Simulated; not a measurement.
# TiOs: response to strain, displacements and fields

The task, for TiOs: find the equilibrium cell, tighten the relaxation for response calculations, get the zone-centre modes and compute the elastic constants.

Computed with an electronic-structure code (DFT LDA, scalar-relativistic, plane waves, PAW, unless a step's input says otherwise).

**1. The system as given**

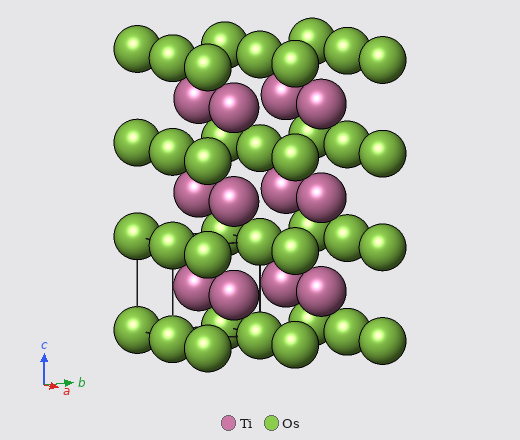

Start, viewed slightly off an axis; titanium pink, osmium green. 2×2×3 cells are drawn. Atoms on the faces are drawn again on the opposite ones.

Structure file:

```
Ti Os
1.0
     3.08000    0.00000    0.00000
     0.00000    3.08000    0.00000
     0.00000    0.00000    3.08000
Ti Os
1 1
Cartesian
  1.5400 1.5400 1.5400
  0.0000 0.0000 0.0000
```

Source of the structure: the Crystallography Open Database.

**2. Probe: one point at the start**

The input, input.yaml:

```yaml
crystal:
  lattice:
    - [3.08, 0.0, 0.0]
    - [0.0, 3.08, 0.0]
    - [0.0, 0.0, 3.08]
  atoms:
    - { symbol: Ti, position: [0.5, 0.5, 0.5] }
    - { symbol: Os, position: [0.0, 0.0, 0.0] }
basis:
  ecutwfc: 420
kpoints:
  mp_grid: { grid: [6, 6, 6] }
hamiltonian:
  xc: lda
scf:
  occupations: { method: gaussian, width: 0.1 }
output:
  forces: true
  stress: true
  eigenvalues: true
```

Run with:

```
$ dft run input.yaml --threads 1 --pin off --max-ram 2560MiB --backend cpu --events-out ev --progress --plain --runs-dir out
```

The log of the run (excerpt; [...] marks lines left out):

```text
Warning: RAYON_NUM_THREADS=1 ignored (pool sized by the plan → 1); use --threads N
[...]
Pseudopotentials: kind: paw
Pseudopotential: Ti, paw, valence charge 12, recommended cutoff 420 eV (normal), Ti.paw
Pseudopotential: Os, paw, valence charge 16, recommended cutoff 420 eV (normal), Os.paw
Functional definition: SPW92
[...]
Crystal: 2 atoms, lattice volume = 29.218 Å³
Basis set: ecut = 420 eV, 587 PW (Γ)
Bands: 18, of which v1, the nominal top of the filled ones, is band 14 counted from 1 (13 counted from 0)
Symmetry: 48 space group operations
Space group: Pm-3m (ITA 221), of the structure as read, at distance tolerance 3.1e-5 Å
k-points: 20 of 216
[...]
SCF converged after 6 iterations
Free energy (F): -13570.186158 eV
[...]
E sigma→0 (E₀):  -13570.184848 eV
Entropy (-TS):   -0.002620 eV (-1.310 meV/atom)
Fermi energy:    20.099532 eV
[...]
--- Forces (eV/Å), atoms counted from 1 ---
  atom   1  Ti     0.00000000    -0.00000000     0.00000000
  atom   2  Os    -0.00000000     0.00000000    -0.00000000
[...]
--- Stress (GPa, compression-positive) ---
      -10.172356       0.000000       0.000000
        0.000000     -10.172356       0.000000
        0.000000       0.000000     -10.172356
  P = ⅓ Tr σ = -10.1724 GPa (-101.724 kbar)
--- Band table (eV; the first three rows and the last of 20) ---
  k-point 0: bands = ["-65.9967", "-36.3688", "-25.3199", "-25.3199", "-25.3199", "-12.8231", "-12.8231", "-12.8231", "11.5144", "14.7037", "14.7037", "18.6529", "18.6529", "18.6529", "21.8172", "21.8172", "23.6815", "23.6815"]
[...]
```

Run time: 0.94 s. Hardware: 1 thread of Arm Neoverse V2, shared host; peak memory 0.27 GiB.

From the probe: pressure -10.2 GPa, largest force 0.00 eV/Å, gap on this mesh none (metal). Stress or forces are large, so a loose relaxation on a coarse mesh comes first.

**3. Rough relaxation on the coarse mesh**

input.yaml: that of step 2 with these lines changed.

```diff
@@ -20 +20,6 @@
   eigenvalues: true
+relax:
+  adjacent_minimum: "off"
+  f_tol: 0.05
+  max_steps: 80
+  cell: { stress_tol: 0.5 }
```

Run with:

```
$ dft run input.yaml --threads 1 --pin off --max-ram 2560MiB --backend cpu --events-out ev --progress --plain --runs-dir out
```

The log of the run:

```text
Warning: RAYON_NUM_THREADS=1 ignored (pool sized by the plan → 1); use --threads N
Engine: dft, aarch64-unknown-linux-gnu
Pseudopotentials: kind: paw
Pseudopotential: Ti, paw, valence charge 12, recommended cutoff 420 eV (normal), Ti.paw
Pseudopotential: Os, paw, valence charge 16, recommended cutoff 420 eV (normal), Os.paw
Functional definition: SPW92
  exchange = slater_x
  correlation = pw_c
Crystal: 2 atoms, lattice volume = 29.218 Å³
Basis set: ecut = 420 eV, 587 PW (Γ)
Bands: 18, of which v1, the nominal top of the filled ones, is band 14 counted from 1 (13 counted from 0)
Symmetry: 48 space group operations
Space group: Pm-3m (ITA 221), of the structure as read, at distance tolerance 3.1e-5 Å
k-points: 20 of 216
Non-local potential: Ti, projectors of the file, l = 0: 3, l = 1: 2, l = 2: 3, l = 3: 1
Non-local potential: Os, projectors of the file, l = 0: 3, l = 1: 2, l = 2: 2, l = 3: 1
PAW form: soft (Blöchl's): semilocal exchange-correlation on the pseudo side does not see the compensation charge
PAW frozen core: Ti, regenerated for the run's functional, and the local potential with it (the file was generated under x = pbe(κ = 0.804, μ = 0.2195149727645171), c = pbe(β = 0.06672455060314922))
PAW frozen core: Os, regenerated for the run's functional, and the local potential with it (the file was generated under x = pbe(κ = 0.804, μ = 0.2195149727645171), c = pbe(β = 0.06672455060314922))
PAW one-centre angular grid: Ti, 590 points (default); XC on 64 Gauss nodes
PAW one-centre angular grid: Os, 590 points (default); XC on 64 Gauss nodes
Initial density: superposition of atomic densities (neutral atoms: chi_scale 0, normalization atom), corrected by the library's trained network
Initial wavefunctions: pseudopotential atomic-orbital guess
Functional: x = slater, c = lda
SCF iter   1: F=—  HF=-13570.186135 eV  |F-HF|=—  |Δ(HF+E_count)|=         —  Δρ=5.15e-3  dr2=2.98e-3  ethr=1.77e-3  ⟨swp⟩=4.2  Hψ=1404  notcnv=0
preconditioner: auto → none  [insulator: Δε(μ)=0.268 eV  Ē_g=4.907 eV  σ=0.100 eV  W_gap=0.75  n_scr=6 (ndim 8)  ℏωp=23.8 eV  f_vac=0.000  D(μ)=0.52/eV (n_scr^D=0)  ε∞_Penn≈24.5]
SCF iter   2: F=—  HF=-13570.186138 eV  |F-HF|=—  |Δ(HF+E_count)|=   3.11e-6  Δρ=2.23e-3  dr2=4.55e-4  ethr=1.06e-5  ⟨swp⟩=2.5  Hψ=732  notcnv=0
SCF iter   3: F=—  HF=-13570.186159 eV  |F-HF|=—  |Δ(HF+E_count)|=   2.02e-5  Δρ=2.92e-4  dr2=7.07e-6  ethr=1.63e-6  ⟨swp⟩=2.0  Hψ=611  notcnv=0
SCF iter   4: F=—  HF=-13570.186158 eV  |F-HF|=—  |Δ(HF+E_count)|=   7.28e-7  Δρ=2.09e-5  dr2=8.30e-8  ethr=2.53e-8  ⟨swp⟩=1.4  Hψ=371  notcnv=0
iter 5 did not close the SCF: its close was put off for the readings that it lacked (scf_convergence_deferred on its scf_iter line)
SCF iter   5: F=-13570.186158 eV  HF=-13570.186158 eV  |F-HF|=1.48e-8  |Δ(HF+E_count)|=   1.41e-9  Δρ=7.68e-6  dr2=1.62e-8  ethr=2.96e-10  ⟨swp⟩=2.0  Hψ=631  notcnv=0
SCF iter   6: F=-13570.186158 eV  HF=-13570.186158 eV  |F-HF|=8.00e-11  |Δ(HF+E_count)|=   6.34e-9  Δρ=9.45e-7  dr2=1.16e-10  ethr=5.79e-11  ⟨swp⟩=2.1  Hψ=1119  notcnv=0
SCF 1 converged in 6 iterations: F = -13570.186158 eV  dr2 = 1.16e-10
relax step   1: F+E_penalty+E_count = -13570.18615780 eV  Δ(F+E_penalty+E_count) = +0.000e0 eV  max|allowed force component| = 2.038e-30 eV/Å  Δτ_max = 0.0000 Å  P = -10.172 GPa  Ω = 29.218 Å³  (6 SCF iters, dr2 threshold 1.00e-7 eV, accepted)
Crystal: 2 atoms, lattice volume = 26.716 Å³
Basis set: ecut = 420 eV, 485 PW (Γ)
Initial density: handed on by an earlier stage of this run
Initial wavefunctions: those handed on with the density
iter 1 solved again at ethr=2.33e-4 eV; its pass at ethr=3.10e-3 eV (dr2=6.51e-2 eV) is discarded
SCF iter   1: F=—  HF=-13570.165797 eV  |F-HF|=—  |Δ(HF+E_count)|=         —  Δρ=1.26e-2  dr2=6.53e-2  ethr=2.33e-4  ⟨swp⟩=1.0  Hψ=1986  notcnv=0
preconditioner: auto → none  [insulator: Δε(μ)=0.104 eV  Ē_g=5.370 eV  σ=0.100 eV  W_gap=0.50  n_scr=6 (ndim 8)  ℏωp=24.9 eV  f_vac=0.000  D(μ)=0.92/eV (n_scr^D=6)  ε∞_Penn≈22.5]
SCF iter   2: F=—  HF=-13570.159294 eV  |F-HF|=—  |Δ(HF+E_count)|=   6.50e-3  Δρ=4.86e-3  dr2=8.78e-3  ethr=2.33e-4  ⟨swp⟩=1.6  Hψ=397  notcnv=0
SCF iter   3: F=—  HF=-13570.158560 eV  |F-HF|=—  |Δ(HF+E_count)|=   7.35e-4  Δρ=5.58e-4  dr2=9.55e-5  ethr=3.14e-5  ⟨swp⟩=2.0  Hψ=430  notcnv=0
SCF iter   4: F=—  HF=-13570.158567 eV  |F-HF|=—  |Δ(HF+E_count)|=   6.71e-6  Δρ=1.21e-4  dr2=1.59e-6  ethr=3.41e-7  ⟨swp⟩=2.0  Hψ=450  notcnv=0
iter 5 did not close the SCF: its close was put off for the readings that it lacked (scf_convergence_deferred on its scf_iter line)
SCF iter   5: F=-13570.158567 eV  HF=-13570.158567 eV  |F-HF|=1.61e-8  |Δ(HF+E_count)|=   7.92e-7  Δρ=9.95e-6  dr2=1.95e-8  ethr=5.69e-9  ⟨swp⟩=2.3  Hψ=531  notcnv=0
SCF iter   6: F=-13570.158567 eV  HF=-13570.158567 eV  |F-HF|=1.09e-10  |Δ(HF+E_count)|=   4.52e-9  Δρ=7.83e-7  dr2=1.29e-10  ethr=6.97e-11  ⟨swp⟩=1.7  Hψ=1097  notcnv=0
SCF 2 converged in 6 iterations: F = -13570.158567 eV  dr2 = 1.29e-10
relax step   2: F+E_penalty+E_count = -13570.15856736 eV  Δ(F+E_penalty+E_count) = +2.759e-2 eV  max|allowed force component| = 2.235e-29 eV/Å  Δτ_max = 0.0000 Å  P = +15.776 GPa  Ω = 26.716 Å³  energy of the carried Pulay correction = +8.437e-4 eV  (6 SCF iters, dr2 threshold 2.00e-7 eV, rejected (line search))
Crystal: 2 atoms, lattice volume = 28.183 Å³
Basis set: ecut = 420 eV, 515 PW (Γ)
iter 1 solved again at ethr=1.05e-4 eV; its pass at ethr=3.10e-3 eV (dr2=2.93e-2 eV) is discarded
SCF iter   1: F=—  HF=-13570.226248 eV  |F-HF|=—  |Δ(HF+E_count)|=         —  Δρ=8.03e-3  dr2=2.92e-2  ethr=1.05e-4  ⟨swp⟩=1.0  Hψ=1980  notcnv=0
preconditioner: auto → none  [insulator: Δε(μ)=0.214 eV  Ē_g=5.136 eV  σ=0.100 eV  W_gap=0.73  n_scr=6 (ndim 8)  ℏωp=24.2 eV  f_vac=0.000  D(μ)=0.55/eV (n_scr^D=0)  ε∞_Penn≈23.3]
SCF iter   2: F=—  HF=-13570.223405 eV  |F-HF|=—  |Δ(HF+E_count)|=   2.84e-3  Δρ=2.98e-3  dr2=3.61e-3  ethr=1.04e-4  ⟨swp⟩=1.6  Hψ=374  notcnv=0
SCF iter   3: F=—  HF=-13570.223110 eV  |F-HF|=—  |Δ(HF+E_count)|=   2.96e-4  Δρ=3.40e-4  dr2=3.12e-5  ethr=1.29e-5  ⟨swp⟩=2.0  Hψ=406  notcnv=0
SCF iter   4: F=—  HF=-13570.223108 eV  |F-HF|=—  |Δ(HF+E_count)|=   1.55e-6  Δρ=9.45e-5  dr2=9.91e-7  ethr=1.11e-7  ⟨swp⟩=2.1  Hψ=505  notcnv=0
SCF iter   5: F=—  HF=-13570.223109 eV  |F-HF|=—  |Δ(HF+E_count)|=   7.74e-7  Δρ=6.70e-6  dr2=5.34e-9  ethr=3.54e-9  ⟨swp⟩=2.4  Hψ=528  notcnv=0
SCF iter   6: F=-13570.223109 eV  HF=-13570.223109 eV  |F-HF|=3.60e-10  |Δ(HF+E_count)|=  1.89e-10  Δρ=9.62e-7  dr2=3.84e-10  ethr=7.14e-12  ⟨swp⟩=4.0  Hψ=1088  notcnv=0
the search or the solves at the SCF's close seem to have found levels that the self-consistency loop had missed (the run counts 1). By its estimate they hold under 1e-12 electrons; where the run keeps them, the occupations were computed again with them
SCF 3 converged in 6 iterations: F = -13570.223109 eV  dr2 = 3.84e-10
relax step   3: F+E_penalty+E_count = -13570.22310904 eV  Δ(F+E_penalty+E_count) = -3.695e-2 eV  max|allowed force component| = 1.808e-30 eV/Å  Δτ_max = 0.0000 Å  P = -0.857 GPa  Ω = 28.183 Å³  energy of the carried Pulay correction = +3.400e-4 eV  (6 SCF iters, accepted)
Crystal: 2 atoms, lattice volume = 28.092 Å³
iter 1 solved again at ethr=3.63e-7 eV; its pass at ethr=3.10e-3 eV (dr2=1.02e-4 eV) is discarded
SCF iter   1: F=—  HF=-13570.223380 eV  |F-HF|=—  |Δ(HF+E_count)|=         —  Δρ=4.76e-4  dr2=1.01e-4  ethr=3.63e-7  ⟨swp⟩=2.2  Hψ=1767  notcnv=0
preconditioner: auto → none  [insulator: Δε(μ)=0.205 eV  Ē_g=5.121 eV  σ=0.100 eV  W_gap=0.73  n_scr=6 (ndim 8)  ℏωp=24.3 eV  f_vac=0.000  D(μ)=0.56/eV (n_scr^D=0)  ε∞_Penn≈23.5]
SCF iter   2: F=—  HF=-13570.223370 eV  |F-HF|=—  |Δ(HF+E_count)|=   9.99e-6  Δρ=1.77e-4  dr2=1.23e-5  ethr=3.60e-7  ⟨swp⟩=1.6  Hψ=375  notcnv=0
iter 3 did not close the SCF: its close was put off for the readings that it lacked (scf_convergence_deferred on its scf_iter line)
SCF iter   3: F=-13570.223369 eV  HF=-13570.223369 eV  |F-HF|=1.14e-7  |Δ(HF+E_count)|=   1.02e-6  Δρ=2.33e-5  dr2=1.72e-7  ethr=4.40e-8  ⟨swp⟩=2.0  Hψ=401  notcnv=0
iter 4 did not close the SCF: its close was put off for the readings that it lacked (scf_convergence_deferred on its scf_iter line)
SCF iter   4: F=-13570.223369 eV  HF=-13570.223369 eV  |F-HF|=1.60e-9  |Δ(HF+E_count)|=   1.68e-9  Δρ=5.66e-6  dr2=3.45e-9  ethr=6.13e-10  ⟨swp⟩=2.1  Hψ=489  notcnv=0
iter 5 did not close the SCF: its close was put off for the readings that it lacked (scf_convergence_deferred on its scf_iter line)
SCF iter   5: F=-13570.223369 eV  HF=-13570.223369 eV  |F-HF|=2.91e-11  |Δ(HF+E_count)|=   1.94e-9  Δρ=4.50e-7  dr2=3.34e-11  ethr=1.23e-11  ⟨swp⟩=2.3  Hψ=541  notcnv=0
SCF iter   6: F=-13570.223369 eV  HF=-13570.223369 eV  |F-HF|=0.00e0  |Δ(HF+E_count)|=  1.82e-11  Δρ=3.45e-8  dr2=3.49e-13  ethr=1.00e-12  ⟨swp⟩=1.0  Hψ=800  notcnv=0
SCF 4 converged in 6 iterations: F = -13570.223369 eV  dr2 = 3.49e-13
relax step   4: F+E_penalty+E_count = -13570.22336903 eV  Δ(F+E_penalty+E_count) = -2.600e-4 eV  max|allowed force component| = 1.091e-29 eV/Å  Δτ_max = 0.0000 Å  P = +0.058 GPa  Ω = 28.092 Å³  energy of the carried Pulay correction = +3.706e-4 eV  (6 SCF iters, dr2 threshold 2.00e-7 eV, accepted)
Initial wavefunctions: pseudopotential atomic-orbital guess (no wavefunctions were taken with the density)
iter 1 solved again at ethr=5.28e-10 eV; its pass at ethr=3.10e-3 eV (dr2=1.48e-7 eV) is discarded
SCF iter   1: F=—  HF=-13570.222980 eV  |F-HF|=—  |Δ(HF+E_count)|=         —  Δρ=8.03e-5  dr2=2.52e-7  ethr=5.28e-10  ⟨swp⟩=3.9  Hψ=2668  notcnv=0
preconditioner: auto → none  [insulator: Δε(μ)=0.205 eV  Ē_g=5.123 eV  σ=0.100 eV  W_gap=0.73  n_scr=6 (ndim 8)  ℏωp=24.3 eV  f_vac=0.000  D(μ)=0.56/eV (n_scr^D=0)  ε∞_Penn≈23.4]
SCF iter   2: F=—  HF=-13570.222980 eV  |F-HF|=—  |Δ(HF+E_count)|=   1.13e-8  Δρ=3.87e-5  dr2=6.12e-8  ethr=5.28e-10  ⟨swp⟩=3.0  Hψ=636  notcnv=0
iter 3 did not close the SCF: its close was put off for the readings that it lacked (scf_convergence_deferred on its scf_iter line)
SCF iter   3: F=-13570.222980 eV  HF=-13570.222980 eV  |F-HF|=4.31e-10  |Δ(HF+E_count)|=   1.14e-8  Δρ=1.66e-6  dr2=5.29e-10  ethr=2.19e-10  ⟨swp⟩=2.0  Hψ=380  notcnv=0
iter 4 did not close the SCF: its close was put off for the readings that it lacked (scf_convergence_deferred on its scf_iter line)
SCF iter   4: F=-13570.222980 eV  HF=-13570.222980 eV  |F-HF|=1.82e-11  |Δ(HF+E_count)|=  6.55e-11  Δρ=3.23e-7  dr2=2.06e-11  ethr=1.89e-12  ⟨swp⟩=2.5  Hψ=535  notcnv=0
iter 5 did not close the SCF: its close was put off for the readings that it lacked (scf_convergence_deferred on its scf_iter line)
SCF iter   5: F=-13570.222980 eV  HF=-13570.222980 eV  |F-HF|=3.64e-12  |Δ(HF+E_count)|=    0.00e0  Δρ=6.48e-8  dr2=9.17e-13  ethr=1.00e-12  ⟨swp⟩=1.0  Hψ=360  notcnv=0
iter 6 did not close the SCF: its close was put off for the readings that it lacked (scf_convergence_deferred on its scf_iter line)
SCF iter   6: F=-13570.222980 eV  HF=-13570.222980 eV  |F-HF|=3.64e-12  |Δ(HF+E_count)|=  1.09e-11  Δρ=1.15e-8  dr2=3.25e-14  ethr=1.00e-12  ⟨swp⟩=1.0  Hψ=360  notcnv=0
SCF iter   7: F=-13570.222980 eV  HF=-13570.222980 eV  |F-HF|=9.09e-12  |Δ(HF+E_count)|=  9.09e-12  Δρ=2.47e-9  dr2=1.05e-15  ethr=1.00e-12  ⟨swp⟩=1.0  Hψ=800  notcnv=0
SCF 5 converged in 7 iterations: F = -13570.222980 eV  dr2 = 1.05e-15
relax step   5: F+E_penalty+E_count = -13570.22298006 eV  Δ(F+E_penalty+E_count) = +3.890e-4 eV  max|allowed force component| = 1.144e-29 eV/Å  Δτ_max = 0.0000 Å  P = +0.057 GPa  Ω = 28.092 Å³  stress off target by 5.74e-2 GPa  SCF on the basis re-selected at this cell (its energy is not comparable with the rows above)  (7 SCF iters)
basis re-selected at this cell: Δ(F+E_penalty+E_count) = +3.890e-4 eV, ΔP = -0.000 GPa vs the last step (what re-selecting the basis moved, of the pressure what is left beyond the Pulay correction that the steps carried, after the strain that the cell walked since its last selection, with what the two solves' SCF thresholds leave and, on support functions, any second-order correction that the steps lacked; it is no measure of the basis error at this ecutwfc). This SCF's stress stands 5.74e-2 GPa from its target on what of the cell is left free (relax.cell.stress_tol is 5.00e-1 GPa) and its largest allowed force component is 1.14e-29 eV/Å (relax.f_tol is 5.00e-2 eV/Å): within both
SCF converged after 7 iterations
Free energy (F): -13570.222980 eV
Harris-Foulkes:  -13570.222980 eV  (|F-HF|=9.09e-12)
Internal energy: -13570.220176 eV  (E = F + TS)
E sigma→0 (E₀):  -13570.221578 eV
Entropy (-TS):   -0.002804 eV (-1.402 meV/atom)
Fermi energy:    21.099021 eV
--- Per-component energies (eV) ---
  E_band       = -206.565225
  E_kinetic    = 839.400580
  E_local      = -1530.086471  (includes V_loc(G=0)·N_el)
  E_nonlocal   = 15.393134
  E_hartree    = 632.107221
  E_xc         = -364.080516
  E_vxc        = -408.594073  (∫ρ·V_xc dr)
  E_paw        = -9746.306250  (= ΣΔE_a)
  E_vpaw       = -386.892847  (= ΣTr[D̂ρ^β])
  E_aug_tail   = 0.000013  (compensation charges beyond the density's cutoff)
  E_ewald      = -3417.336570
  E_core_change = 0.688684  (= ΣΔE_core)
  E_smearing   = -0.002804  (= −TS)
  E_closure    = 0.000000  (closes the sum)
  Σ components = -13570.222980   (vs F -13570.222980, Δ=0.00e0)
--- Forces (eV/Å), atoms counted from 1 ---
  atom   1  Ti    -0.00000000    -0.00000000    -0.00000000
  atom   2  Os     0.00000000     0.00000000     0.00000000
  max |Σ_I F_I| component: 1.92e-29 eV/Å
--- Stress (GPa, compression-positive) ---
        0.057438       0.000000       0.000000
        0.000000       0.057438       0.000000
        0.000000       0.000000       0.057438
  P = ⅓ Tr σ = 0.0574 GPa (0.574 kbar)
--- Band table (eV; the first three rows and the last of 20) ---
  k-point 0: bands = ["-65.0701", "-35.3355", "-24.4035", "-24.4035", "-24.4035", "-11.7865", "-11.7865", "-11.7865", "12.2784", "15.3581", "15.3581", "19.5362", "19.5362", "19.5362", "22.8514", "22.8514", "24.8368", "24.8368"]
  k-point 1: bands = ["-65.0684", "-35.3307", "-24.4432", "-24.3981", "-24.3981", "-11.8640", "-11.7879", "-11.7879", "12.8944", "15.6518", "15.8378", "19.4344", "19.4344", "19.7674", "22.2255", "23.0674", "23.7109", "23.7109"]
  k-point 2: bands = ["-65.0649", "-35.3211", "-24.5215", "-24.3874", "-24.3874", "-12.0162", "-11.7905", "-11.7905", "14.3770", "16.4292", "16.9259", "19.2823", "19.2823", "20.3712", "20.8351", "22.2153", "22.2153", "23.3726"]
  k-point 19: bands = ["-65.0498", "-35.2554", "-24.5423", "-24.5423", "-24.5423", "-12.0296", "-12.0296", "-12.0296", "17.1647", "17.1647", "17.1647", "19.3423", "19.3423", "19.3423", "22.3171", "22.3171", "24.0868", "24.0868"]
--- Relaxed structure (4 steps of the walk, 3 accepted, 1 SCFs on fresh bases) ---
  F+E_penalty+E_count = -13570.22298006 eV   max|allowed force component| = 1.144e-29 eV/Å   (the final SCF, on the basis selected at the relaxed cell)
  cell:  # Å, volume = 28.0916 Å³
    - [3.039897690802174, 3.4506244836937973e-34, -9.62964972193618e-35]
    - [-1.0432120532097527e-34, 3.039897690802174, -3.209883240645393e-35]
    - [-1.2839532962581572e-34, -3.209883240645393e-35, 3.039897690802174]
  atoms:
    - { symbol: Ti, position: [0.49999999999999994, 0.49999999999999994, 0.49999999999999994] }
    - { symbol: Os, position: [-5.331644928183912e-48, 5.0169297761730555e-48, -1.4810124800510864e-49] }
```

Run time: 4.3 s. Hardware: 1 thread of Arm Neoverse V2, shared host; peak memory 0.29 GiB.

The steps of the relaxation:

```
step  E - E(step 1) (eV/cell)  largest force component (eV/Å)  pressure (GPa)  volume (Å³)
   1                   0.0000                          0.0000          -10.17        29.22
   2                   0.0276                          0.0000           15.78        26.72
   3                  -0.0370                          0.0000           -0.86        28.18
   4                  -0.0372                          0.0000            0.06        28.09
   5                  -0.0368                          0.0000            0.06        28.09
```

Step 1 is the start. Step 5 repeats the geometry before it on a plane-wave basis chosen anew for that cell, so its energy need not be comparable with the rows above. Step 2 was tried and not accepted.

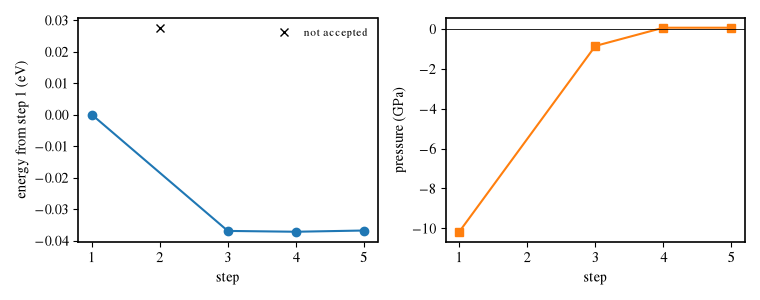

Energy and pressure along the relaxation.

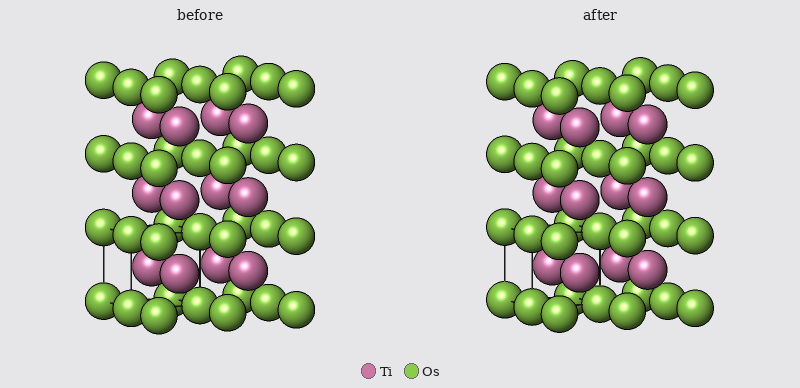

The structure before (left) and after (right) the relaxation, drawn at the same scale. The change is too small to see at this scale.

|  | before | after | change |
| --- | --- | --- | --- |
| a (Å) | 3.080 | 3.040 | -1.3 % |
| b (Å) | 3.080 | 3.040 | -1.3 % |
| c (Å) | 3.080 | 3.040 | -1.3 % |
| volume (Å³/atom) | 14.61 | 14.05 | -3.9 % |
| shortest distance (Å) | 2.667 | 2.633 | -1.3 % |
| space group (0.01 Å) | Pm-3m | Pm-3m | same |

The run keeps the 48 symmetry operations of the start, so it could not have lowered the symmetry.

[end of part 1 of 3]
